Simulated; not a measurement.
## Al2O3 (R-3c): V_O, q = 0

Wanted: the geometry of V_O at charge 0 in Al2O3 (R-3c), and the states that it brings. We take a cell of 90 host atoms with 1 O taken out.

Method: plane-wave PAW DFT, PBEsol; relaxation and single points of a defect supercell.

### Step 1. The starting structure

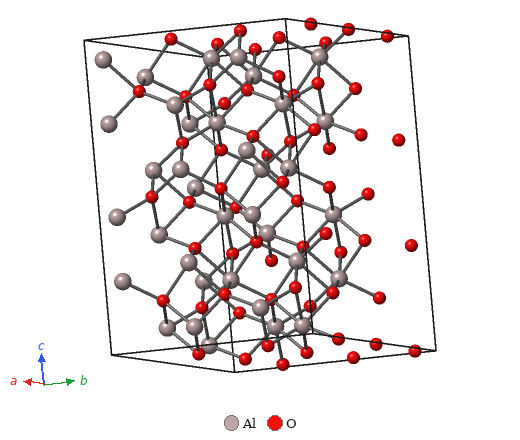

Start, viewed from a free direction; aluminium light grey, oxygen red. Bonds to atoms that aren't drawn are left out. Some periodic images of atoms are drawn too.

The cell holds 89 atoms: 36 Al and 53 O. Its edges and angles: a = 8.268 Å, b = 8.268 Å, c = 13.013 Å, α = 90.0°, β = 90.0°, γ = 120.0°. It derives from Al2O3 (space group R-3c). Nearest the centre at fractional (0.537, 0.435, 0.417): Al27 at 1.86 Å, Al35 at 1.86 Å, Al14 at 1.97 Å, Al5 at 1.97 Å, O63 at 2.53 Å, O38 at 2.53 Å, O50 at 2.62 Å, O49 at 2.62 Å.

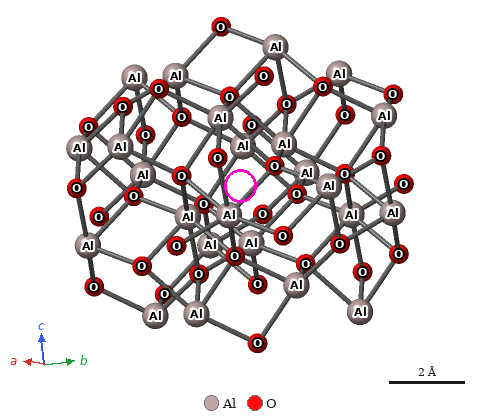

The atoms within 5 Å of the centre. A ring marks the centre wherever it is empty.

The host's dielectric constants go in as inputs: (3.29, 3.29, 3.26) for the electrons alone, (9.66, 9.66, 11.75) with the ions, from a response run on this crystal (DFPT, PBEsol) at that run's own cell.

The cell's shortest repeat is 8.3 Å.

### Step 2. Geometry, PBEsol

Each atom starts 0.05 Å or so off its site in a random direction: a symmetric start keeps its symmetry, and would miss off-centre moves and Jahn–Teller distortions. Forces are taken at one point at (¼, ¼, ¼).

Contents of q0.relax/input.yaml:

```yaml
crystal:
  lattice:
    - [7.15995799, 4.13380367, 0.0]
    - [-7.15995799, 4.13380367, 0.0]
    - [0.0, 0.0, 13.01286761]
  atoms:
    - { symbol: Al, position: [0.0, 0.0, 0.6479532] }
    - { symbol: Al, position: [0.0, 0.33333333, 0.98128653] }
    - { symbol: Al, position: [0.0, 0.66666667, 0.31461986] }
    - { symbol: Al, position: [0.33333333, 0.0, 0.98128653] }
    - { symbol: Al, position: [0.33333333, 0.33333333, 0.31461986] }
    - { symbol: Al, position: [0.33333333, 0.66666667, 0.6479532] }
    - { symbol: Al, position: [0.66666667, 0.0, 0.31461986] }
    - { symbol: Al, position: [0.66666667, 0.33333333, 0.6479532] }
    - { symbol: Al, position: [0.66666667, 0.66666667, 0.98128653] }
    - { symbol: Al, position: [0.0, 0.0, 0.8520468] }
    - { symbol: Al, position: [0.0, 0.33333333, 0.18538014] }
    - { symbol: Al, position: [0.0, 0.66666667, 0.51871347] }
    - { symbol: Al, position: [0.33333333, 0.0, 0.18538014] }
    - { symbol: Al, position: [0.33333333, 0.33333333, 0.51871347] }
    - { symbol: Al, position: [0.33333333, 0.66666667, 0.8520468] }
    - { symbol: Al, position: [0.66666667, 0.0, 0.51871347] }
    - { symbol: Al, position: [0.66666667, 0.33333333, 0.8520468] }
    - { symbol: Al, position: [0.66666667, 0.66666667, 0.18538014] }
    - { symbol: Al, position: [0.0, 0.0, 0.1479532] }
    - { symbol: Al, position: [0.0, 0.33333333, 0.48128653] }
    - { symbol: Al, position: [0.0, 0.66666667, 0.81461986] }
    - { symbol: Al, position: [0.33333333, 0.0, 0.48128653] }
    - { symbol: Al, position: [0.33333333, 0.33333333, 0.81461986] }
    - { symbol: Al, position: [0.33333333, 0.66666667, 0.1479532] }
    - { symbol: Al, position: [0.66666667, 0.0, 0.81461986] }
    - { symbol: Al, position: [0.66666667, 0.33333333, 0.1479532] }
    - { symbol: Al, position: [0.66666667, 0.66666667, 0.48128653] }
    - { symbol: Al, position: [0.0, 0.0, 0.3520468] }
    - { symbol: Al, position: [0.0, 0.33333333, 0.68538014] }
    - { symbol: Al, position: [0.0, 0.66666667, 0.01871347] }
    - { symbol: Al, position: [0.33333333, 0.0, 0.68538014] }
    - { symbol: Al, position: [0.33333333, 0.33333333, 0.01871347] }
    - { symbol: Al, position: [0.33333333, 0.66666667, 0.3520468] }
    - { symbol: Al, position: [0.66666667, 0.0, 0.01871347] }
    - { symbol: Al, position: [0.66666667, 0.33333333, 0.3520468] }
    - { symbol: Al, position: [0.66666667, 0.66666667, 0.68538014] }
    - { symbol: O, position: [0.23138944, 0.1019439, 0.08333333] }
    - { symbol: O, position: [0.23138944, 0.43527723, 0.41666667] }
    - { symbol: O, position: [0.23138944, 0.76861056, 0.75] }
    - { symbol: O, position: [0.56472277, 0.1019439, 0.41666667] }
    - { symbol: O, position: [0.56472277, 0.43527723, 0.75] }
    - { symbol: O, position: [0.56472277, 0.76861056, 0.08333333] }
    - { symbol: O, position: [0.8980561, 0.1019439, 0.75] }
    - { symbol: O, position: [0.8980561, 0.43527723, 0.08333333] }
    - { symbol: O, position: [0.8980561, 0.76861056, 0.41666667] }
    - { symbol: O, position: [0.12944554, 0.23138944, 0.91666667] }
    - { symbol: O, position: [0.12944554, 0.56472277, 0.25] }
    - { symbol: O, position: [0.12944554, 0.8980561, 0.58333333] }
    - { symbol: O, position: [0.46277887, 0.23138944, 0.25] }
    - { symbol: O, position: [0.46277887, 0.56472277, 0.58333333] }
    - { symbol: O, position: [0.46277887, 0.8980561, 0.91666667] }
    - { symbol: O, position: [0.7961122, 0.23138944, 0.58333333] }
    - { symbol: O, position: [0.7961122, 0.56472277, 0.91666667] }
    - { symbol: O, position: [0.7961122, 0.8980561, 0.25] }
    - { symbol: O, position: [0.2038878, 0.1019439, 0.75] }
    - { symbol: O, position: [0.2038878, 0.43527723, 0.08333333] }
    - { symbol: O, position: [0.2038878, 0.76861056, 0.41666667] }
    - { symbol: O, position: [0.53722113, 0.1019439, 0.08333333] }
    - { symbol: O, position: [0.53722113, 0.76861056, 0.75] }
    - { symbol: O, position: [0.87055446, 0.1019439, 0.41666667] }
    - { symbol: O, position: [0.87055446, 0.43527723, 0.75] }
    - { symbol: O, position: [0.87055446, 0.76861056, 0.08333333] }
    - { symbol: O, position: [0.23138944, 0.12944554, 0.41666667] }
    - { symbol: O, position: [0.23138944, 0.46277887, 0.75] }
    - { symbol: O, position: [0.23138944, 0.7961122, 0.08333333] }
    - { symbol: O, position: [0.56472277, 0.12944554, 0.75] }
    - { symbol: O, position: [0.56472277, 0.46277887, 0.08333333] }
    - { symbol: O, position: [0.56472277, 0.7961122, 0.41666667] }
    - { symbol: O, position: [0.8980561, 0.12944554, 0.08333333] }
    - { symbol: O, position: [0.8980561, 0.46277887, 0.41666667] }
    - { symbol: O, position: [0.8980561, 0.7961122, 0.75] }
    - { symbol: O, position: [0.1019439, 0.2038878, 0.25] }
    - { symbol: O, position: [0.1019439, 0.53722113, 0.58333333] }
    - { symbol: O, position: [0.1019439, 0.87055446, 0.91666667] }
    - { symbol: O, position: [0.43527723, 0.2038878, 0.58333333] }
    - { symbol: O, position: [0.43527723, 0.53722113, 0.91666667] }
    - { symbol: O, position: [0.43527723, 0.87055446, 0.25] }
    - { symbol: O, position: [0.76861056, 0.2038878, 0.91666667] }
    - { symbol: O, position: [0.76861056, 0.53722113, 0.25] }
    - { symbol: O, position: [0.76861056, 0.87055446, 0.58333333] }
    - { symbol: O, position: [0.1019439, 0.23138944, 0.58333333] }
    - { symbol: O, position: [0.1019439, 0.56472277, 0.91666667] }
    - { symbol: O, position: [0.1019439, 0.8980561, 0.25] }
    - { symbol: O, position: [0.43527723, 0.23138944, 0.91666667] }
    - { symbol: O, position: [0.43527723, 0.56472277, 0.25] }
    - { symbol: O, position: [0.43527723, 0.8980561, 0.58333333] }
    - { symbol: O, position: [0.76861056, 0.23138944, 0.25] }
    - { symbol: O, position: [0.76861056, 0.56472277, 0.58333333] }
    - { symbol: O, position: [0.76861056, 0.8980561, 0.91666667] }
  host:
    repeats: [1, 1, 1]
    atoms:
      - { symbol: Al, position: [0.0, 0.0, 0.6479532] }
      - { symbol: Al, position: [0.0, 0.33333333, 0.98128653] }
      # ... 88 more atoms of the perfect host
basis:
  ecutwfc: 420
  xc_grid: 2
hamiltonian:
  xc: pbesol
  pseudopotentials: { kind: paw, paw: { folder: soft_1 }, xc_functional: pbe }
kpoints:
  mp_grid: { grid: [1, 1, 1], shift: [0.25, 0.25, 0.25] }
scf:
  occupations: { method: fixed }
  max_iter: 80
output:
  forces: true
  charged_corrections:
    epsilon: [3.29, 3.29, 3.26]
    static_epsilon: [9.66, 9.66, 11.75]
    defect_position: [0.537221, 0.435277, 0.416667]
relax:
  f_tol: 0.02
  max_steps: 80
  random_displacement: { amplitude: 0.05, seed: 6621 }
checkpoint:
  write: "../q0.relax.run"
  compress: false
  write_wavefunctions: true
  write_every: 100000
```

On the command line:

```console
$ dft run input.yaml --threads 4 --pin off --max-ram 7536MiB --backend cpu --events-out ev --progress --plain --runs-dir out
```

Numbers of over 12 decimals in the logs are rounded to 6 here.

The log of the run:

```text
[... repeated set-up lines and file paths are left out, and long positions are rounded to six places ...]
Engine: dft, aarch64-unknown-linux-gnu
Pseudopotentials: kind: paw
Pseudopotential: Al, paw, valence charge 3, recommended cutoff 420 eV (normal), soft_1/Al.paw
Pseudopotential: O, paw, valence charge 6, recommended cutoff 420 eV (normal), soft_1/O.paw
Functional definition: PBEsol
  exchange = pbesol_x
  correlation = pbesol_c
Crystal: 89 atoms, lattice volume = 770.306 Å³
Basis set: ecut = 420 eV, 15025 PW (Γ), exchange–correlation on 120×120×180 points (8 copies of the dense FFT grid, shifted against one another)
Bands: 302, of which v1, the nominal top of the filled ones, is band 213 counted from 1 (212 counted from 0)
Symmetry: 1 space group operations
k-points: 1
Non-local potential: Al, projectors of the file, l = 0: 2, l = 1: 2, l = 2: 1
Non-local potential: O, projectors of the file, l = 0: 2, l = 1: 2, l = 2: 1
PAW form: soft (Blöchl's): semilocal exchange-correlation on the pseudo side does not see the compensation charge
PAW frozen core: Al, regenerated for the run's functional, and the local potential with it (the file was generated under x = pbe(κ = 0.804, μ = 0.219515), c = pbe(β = 0.066725))
PAW frozen core: O, regenerated for the run's functional, and the local potential with it (the file was generated under x = pbe(κ = 0.804, μ = 0.219515), c = pbe(β = 0.066725))
PAW one-centre angular grid: Al, 110 points (default); XC on 64 Gauss nodes
PAW one-centre angular grid: O, 110 points (default); XC on 64 Gauss nodes
Initial density: superposition of atomic densities (chi_scale 0.1, normalization cell, long waves kept (reshape's long-wave potential 0.28 eV rms))
Initial wavefunctions: pseudopotential atomic-orbital guess
Functional: x = pbesol(κ = 0.804, μ = 0.123457), c = pbesol(β = 0.046)
SCF iter   1: F=—  HF=-48771.796466 eV  |F-HF|=—  |Δ(HF+E_count)|=         —  Δρ=1.16e-1  dr2=9.89e1  ethr=3.10e-3  ⟨swp⟩=5.0  Hψ=905  notcnv=0  defer=87
preconditioner: auto → Resta (q_TF=auto, 2.472 Å⁻¹)  ε∞=3.3  [insulator: Δε(μ)=4.302 eV  Ē_g=18.219 eV  n_scr=196 (ndim 8)  ℏωp=27.6 eV  f_vac=0.000  ε∞_Penn≈3.3]
SCF iter   2: F=—  HF=-48745.477324 eV  |F-HF|=—  |Δ(HF+E_count)|=    2.63e1  Δρ=4.12e-2  dr2=6.68e0  ethr=3.10e-3  ⟨swp⟩=3.0  Hψ=529  notcnv=0  defer=87
SCF iter   3: F=—  HF=-48744.015481 eV  |F-HF|=—  |Δ(HF+E_count)|=    1.46e0  Δρ=2.03e-2  dr2=1.89e0  ethr=1.57e-3  ⟨swp⟩=2.0  Hψ=312  notcnv=0  defer=87
SCF iter   4: F=—  HF=-48743.671488 eV  |F-HF|=—  |Δ(HF+E_count)|=   3.44e-1  Δρ=1.69e-3  dr2=1.35e-2  ethr=4.43e-4  ⟨swp⟩=4.0  Hψ=432  notcnv=0  defer=87
SCF iter   5: F=—  HF=-48743.677177 eV  |F-HF|=—  |Δ(HF+E_count)|=   5.69e-3  Δρ=1.09e-3  dr2=6.41e-3  ethr=3.16e-6  ⟨swp⟩=2.0  Hψ=513  notcnv=0  defer=87
SCF iter   6: F=—  HF=-48743.677551 eV  |F-HF|=—  |Δ(HF+E_count)|=   3.74e-4  Δρ=1.63e-4  dr2=1.93e-4  ethr=1.50e-6  ⟨swp⟩=2.0  Hψ=420  notcnv=0  defer=87
SCF iter   7: F=—  HF=-48743.677634 eV  |F-HF|=—  |Δ(HF+E_count)|=   8.36e-5  Δρ=6.95e-5  dr2=3.07e-5  ethr=4.53e-8  ⟨swp⟩=2.0  Hψ=424  notcnv=0  defer=87
SCF iter   8: F=-48743.677633 eV  HF=-48743.677637 eV  |F-HF|=4.18e-6  |Δ(HF+E_count)|=   2.93e-6  Δρ=3.50e-5  dr2=6.92e-6  ethr=2.35e-9  ⟨swp⟩=4.0  Hψ=857  notcnv=0
SCF 1 converged in 8 iterations: F = -48743.677633 eV  dr2 = 6.92e-6
  greatest PAW one-centre occupation: 0.859 electrons in one spin orbital (limit 2), on the O atom at site 49 (counted from 0), in its partial waves of l = 0
relax step   1: F+E_penalty+E_count = -48743.67763321 eV  Δ(F+E_penalty+E_count) = +0.000e0 eV  max|allowed force component| = 1.807e0 eV/Å  Δτ_max = 0.0000 Å  (8 SCF iters, dr2 threshold 1.00e-5 eV, accepted)
[... the SCF cycles and remarks between the steps are left out from here to the last step ...]
relax step   2: F+E_penalty+E_count = -48745.00391175 eV  Δ(F+E_penalty+E_count) = -1.326e0 eV  max|allowed force component| = 9.897e-1 eV/Å  Δτ_max = 0.0497 Å  (5 SCF iters, dr2 threshold 1.00e-4 eV, accepted)
relax step   3: F+E_penalty+E_count = -48745.77729924 eV  Δ(F+E_penalty+E_count) = -7.734e-1 eV  max|allowed force component| = 1.332e-1 eV/Å  Δτ_max = 0.0557 Å  (5 SCF iters, dr2 threshold 6.12e-5 eV, accepted)
relax step   4: F+E_penalty+E_count = -48745.78436963 eV  Δ(F+E_penalty+E_count) = -7.070e-3 eV  max|allowed force component| = 8.741e-2 eV/Å  Δτ_max = 0.0314 Å  (5 SCF iters, dr2 threshold 1.11e-6 eV, accepted)
relax step   5: F+E_penalty+E_count = -48745.78567430 eV  Δ(F+E_penalty+E_count) = -1.305e-3 eV  max|allowed force component| = 3.224e-2 eV/Å  Δτ_max = 0.0067 Å  (5 SCF iters, dr2 threshold 4.78e-7 eV, accepted)
relax step   6: F+E_penalty+E_count = -48745.78532130 eV  Δ(F+E_penalty+E_count) = +3.530e-4 eV  max|allowed force component| = 3.052e-2 eV/Å  Δτ_max = 0.0035 Å  (5 SCF iters, rejected (line search))
SCF iter   1: F=—  HF=-48745.784185 eV  |F-HF|=—  |Δ(HF+E_count)|=         —  Δρ=2.02e-4  dr2=3.36e-4  ethr=7.84e-7  ⟨swp⟩=4.0  Hψ=527  notcnv=0  defer=87
SCF iter   2: F=—  HF=-48745.784086 eV  |F-HF|=—  |Δ(HF+E_count)|=   9.83e-5  Δρ=9.88e-5  dr2=8.34e-5  ethr=7.88e-8  ⟨swp⟩=2.0  Hψ=470  notcnv=0  defer=85
SCF iter   3: F=—  HF=-48745.785965 eV  |F-HF|=—  |Δ(HF+E_count)|=   1.88e-3  Δρ=2.46e-5  dr2=3.08e-6  ethr=1.96e-8  ⟨swp⟩=2.0  Hψ=377  notcnv=0  defer=85
SCF iter   4: F=—  HF=-48745.785964 eV  |F-HF|=—  |Δ(HF+E_count)|=   6.51e-7  Δρ=7.94e-6  dr2=3.07e-7  ethr=7.22e-10  ⟨swp⟩=2.0  Hψ=420  notcnv=0  defer=85
SCF iter   5: F=-48745.785964 eV  HF=-48745.785964 eV  |F-HF|=4.45e-9  |Δ(HF+E_count)|=   4.87e-8  Δρ=1.63e-6  dr2=1.51e-8  ethr=2.35e-11  ⟨swp⟩=4.0  Hψ=748  notcnv=0
SCF 7 converged in 5 iterations: F = -48745.785964 eV  dr2 = 1.51e-8
relax step   7: F+E_penalty+E_count = -48745.78596418 eV  Δ(F+E_penalty+E_count) = -2.899e-4 eV  max|allowed force component| = 3.042e-3 eV/Å  Δτ_max = 0.0017 Å  (5 SCF iters, accepted)
NSCF: frozen V_eff on 1 k-points
the band table was solved once a step of the walk had ended and its energy, with any forces and stress, was formed, with the checks that follow a solve (1569 applications of the Hamiltonian). They found nothing against the state; [...]
SCF converged after 5 iterations
Free energy (F): -48745.785964 eV
Harris-Foulkes:  -48745.785964 eV  (|F-HF|=4.45e-9)
Internal energy: -48745.785964 eV  (E = F + TS)
E sigma→0 (E₀):  -48745.785964 eV
Fermi energy:    9.854457 eV
--- Per-component energies (eV) ---
  E_band       = 464.842053
  E_kinetic    = 10045.394677
  E_local      = -17708.148656  (includes V_loc(G=0)·N_el)
  E_nonlocal   = 3126.204748
  E_hartree    = 6727.175204
  E_xc         = -5190.887260
  E_vxc        = -5996.054892  (∫ρ·V_xc dr)
  E_paw        = -24791.227756  (= ΣΔE_a)
  E_vpaw       = -2456.947667  (= ΣTr[D̂ρ^β])
  E_aug_tail   = 0.041961  (compensation charges beyond the density's cutoff)
  E_ewald      = -20956.898149
  E_core_change = 2.559266  (= ΣΔE_core)
  E_smearing   = -0.000000  (= −TS)
  E_closure    = -0.000000  (closes the sum)
  Σ components = -48745.785964   (vs F -48745.785964, Δ=0.00e0)
--- Forces (eV/Å), atoms counted from 1 ---
  atom   1  Al     0.00062090     0.00161844     0.00124626
  atom   2  Al     0.00094272     0.00121649    -0.00068435
  [... 2 atoms left out ...]
  atom   5  Al     0.00079996     0.00168551    -0.00110748
  [... 8 atoms left out ...]
  atom  14  Al     0.00008685    -0.00150789    -0.00009841
  [... 12 atoms left out ...]
  atom  27  Al    -0.00158413     0.00043742     0.00179610
  [... 7 atoms left out ...]
  atom  35  Al    -0.00075541    -0.00173669    -0.00127963
  [... 2 atoms left out ...]
  atom  38  O      0.00177101    -0.00082493     0.00154907
  [... 10 atoms left out ...]
  atom  49  O     -0.00230059     0.00119608     0.00145806
  atom  50  O      0.00057442     0.00020646    -0.00078660
  [... 12 atoms left out ...]
  atom  63  O      0.00004067     0.00089972     0.00223333
  [... 11 atoms left out ...]
  atom  75  O     -0.00168138     0.00065746    -0.00154634
  [... 12 atoms left out ...]
  atom  88  O     -0.00100791     0.00104147    -0.00145295
  [... 1 atom left out ...]
  max |Σ_I F_I| component: 6.83e-6 eV/Å
--- Band table (eV) ---
  k-point 0: bands = ["-11.3912", "-11.1688", "-11.0570", "-11.0146", [... 294 left out ...] "20.5001", "20.5578", "20.5825", "20.6173"]
--- Relaxed structure (7 steps of the walk, 6 accepted, 0 SCFs on fresh bases) ---
  F+E_penalty+E_count = -48745.78596418 eV   max|allowed force component| = 3.042e-3 eV/Å
  atoms:
    - { symbol: Al, position: [-0.000516, -0.001113, 0.647464] }
    - { symbol: Al, position: [0.000433, 0.333570, 0.981039] }
    [... 2 atoms left out ...]
    - { symbol: Al, position: [0.331745, 0.332800, 0.313827] }
    [... 8 atoms left out ...]
    - { symbol: Al, position: [0.332019, 0.332496, 0.518949] }
    [... 12 atoms left out ...]
    - { symbol: Al, position: [0.661446, 0.654078, 0.476379] }
    [... 7 atoms left out ...]
    - { symbol: Al, position: [0.661406, 0.339908, 0.356055] }
    [... 2 atoms left out ...]
    - { symbol: O, position: [0.233891, 0.435951, 0.416317] }
    [... 10 atoms left out ...]
    - { symbol: O, position: [0.462346, 0.232783, 0.250070] }
    - { symbol: O, position: [0.462358, 0.563140, 0.582951] }
    [... 12 atoms left out ...]
    - { symbol: O, position: [0.233647, 0.131797, 0.416438] }
    [... 11 atoms left out ...]
    - { symbol: O, position: [0.436447, 0.204812, 0.582148] }
    [... 12 atoms left out ...]
    - { symbol: O, position: [0.769378, 0.563044, 0.582562] }
    [... 1 atom left out ...]
```

Run time: 68 s. Hardware: 4 threads of Arm Neoverse V1, shared host; peak memory 1.5 GiB.

Relaxation path:

```tsv
step	energy less that of the first step (eV)	largest force component (eV/Å)
1	0.0000	1.8074
2	-1.3263	0.9897
3	-2.0997	0.1332
4	-2.1067	0.0874
5	-2.1080	0.0322
6	-2.1077	0.0305
7	-2.1083	0.0030
```

Relaxation step 6 was tried and not accepted.

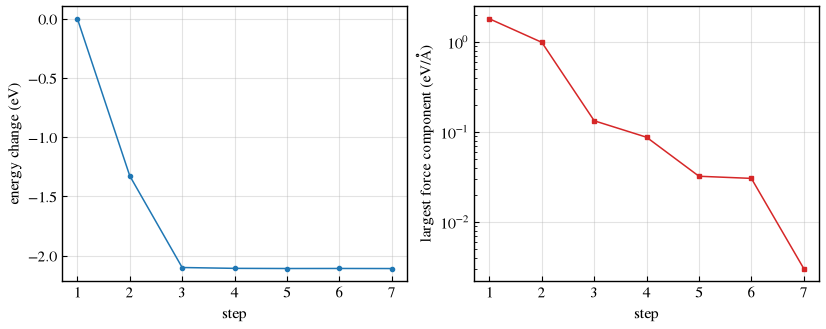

Energy and largest force along the relaxation.

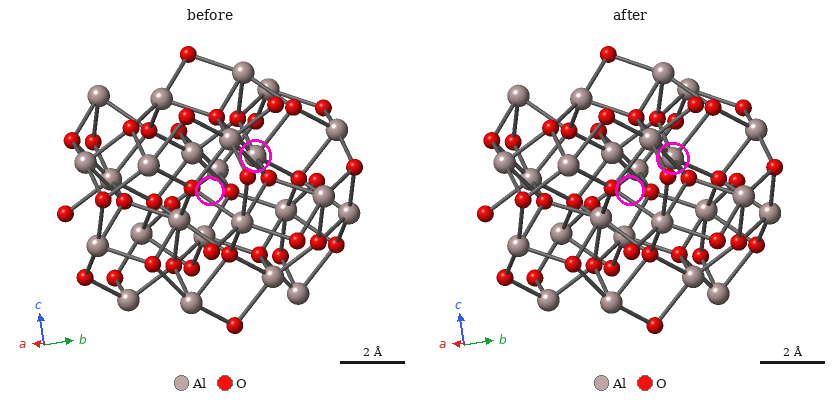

Before and after: the atoms that start within 5 Å of the centre. Al27, which moves most, is ringed if it is among them. A ring with no atom in it marks the empty centre.

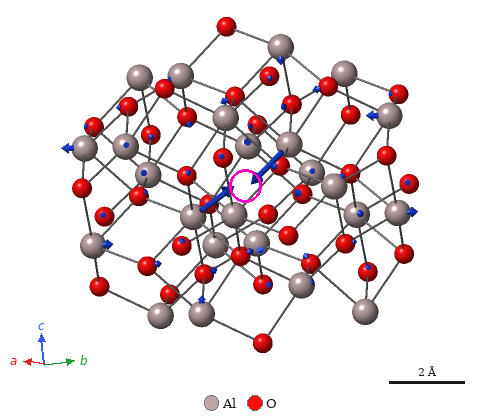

Displacements in the relaxation from the typed sites near the centre, exaggerated, the mean shift taken out; the longest in the cell stands for 0.11 Å. A ring marks the centre wherever it is empty.

The atoms that moved most (Å, from the sites as typed, ahead of the random displacement, the mean shift of all atoms taken out):

```tsv
atom	dx	dy	dz	length
Al27	0.051	-0.076	-0.060	0.110
Al35	-0.086	0.003	0.056	0.103
Al16	0.028	-0.009	0.002	0.029
Al7	-0.018	0.018	-0.002	0.026
Al36	0.003	0.003	-0.019	0.019
O80	0.016	-0.010	-0.003	0.019
Al26	0.000	0.005	0.018	0.018
O88	0.016	-0.006	-0.006	0.018
```

The largest force component ends at 0.0030 eV/Å, within the tolerance of 0.02 eV/Å. The energy fell by 2.11 eV, counted from the randomly displaced start.

The atoms nearest to the centre after the run:

```tsv
atom	distance (Å)
Al27	1.753
Al35	1.763
Al14	1.982
Al5	1.989
O63	2.509
O38	2.511
O50	2.615
O49	2.617
```

[end of part 1 of 2]

[Logs are printed without paths, hosts, clocks, repeated set-up lines and the standing remarks that a program may print on its own settings, such as how far it seeks lower states.]

[Hosts, paths, dates, database ids (printed as entryN), source tags and the programs' standing remarks are cut or masked in the printed files.]

[A defect's name tells the site on which it was built; relaxed atoms can leave that site.]

[For some hosts the program warned that the k-mesh of the response run may be too coarse for force constants and the static dielectric constant; such warnings are not shown here.]
